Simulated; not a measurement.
# Mn3SnN: the cost of one run

Method: DFT PBEsol, scalar-relativistic, plane waves, PAW.

## (1) The starting structure

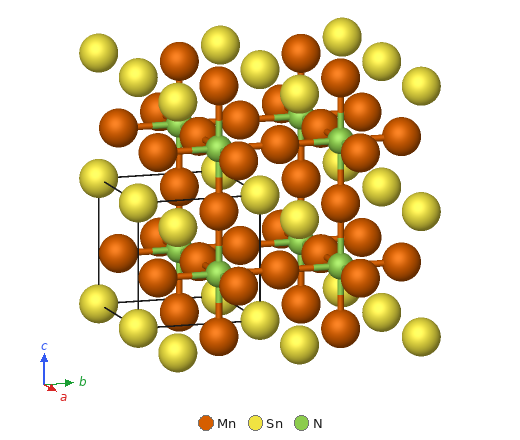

Start, viewed slightly off an axis; manganese orange, tin yellow, nitrogen green. 2×2×2 cells are drawn. Atoms on the faces are drawn again on the opposite ones.

Coordinates:

```xyz
5
Lattice="3.8167 0.0000 0.0000 0.0000 3.8167 0.0000 0.0000 0.0000 3.8167" Properties=species:S:1:pos:R:3 pbc="T T T"
Mn    0.0000    1.9083    1.9083
Mn    1.9083    0.0000    1.9083
Mn    1.9083    1.9083    0.0000
Sn    0.0000    0.0000    0.0000
N     1.9083    1.9083    1.9083
```

It is the result of an earlier relaxation at this level (volume 11.12 Å³/atom; gap on the mesh: none (metal), site moments up to 0.8 μB).

## (2) The cell as listed, for comparison

input.yaml

```yaml
crystal:
  lattice:
    - [4.06, 0.0, 0.0]
    - [0.0, 4.06, 0.0]
    - [0.0, 0.0, 4.06]
  atoms:
    - { symbol: Mn, position: [0.0, 0.5, 0.5], spin: 0.83 }
    - { symbol: Mn, position: [0.5, 0.0, 0.5], spin: 0.83 }
    - { symbol: Mn, position: [0.5, 0.5, 0.0], spin: 0.83 }
    - { symbol: Sn, position: [0.0, 0.0, 0.0] }
    - { symbol: "N", position: [0.5, 0.5, 0.5] }
basis:
  ecutwfc: 420
kpoints:
  mp_grid: { grid: [10, 10, 10] }
hamiltonian:
  xc: pbesol
scf:
  occupations: { method: gaussian, width: 0.1 }
output:
  forces: true
  stress: true
  eigenvalues: true
  populations: true
magnetization:
  spin_polarized: true
```

Started as:

```bash
dft run input.yaml --threads 1 --pin off --max-ram 2560MiB --backend cpu --events-out ev --progress --plain --runs-dir out
```

**Question.** How long does this run take on 1 thread of Arm Neoverse V1, shared host, and how much memory does it need?

About 88 s, with a peak of 1 GiB.
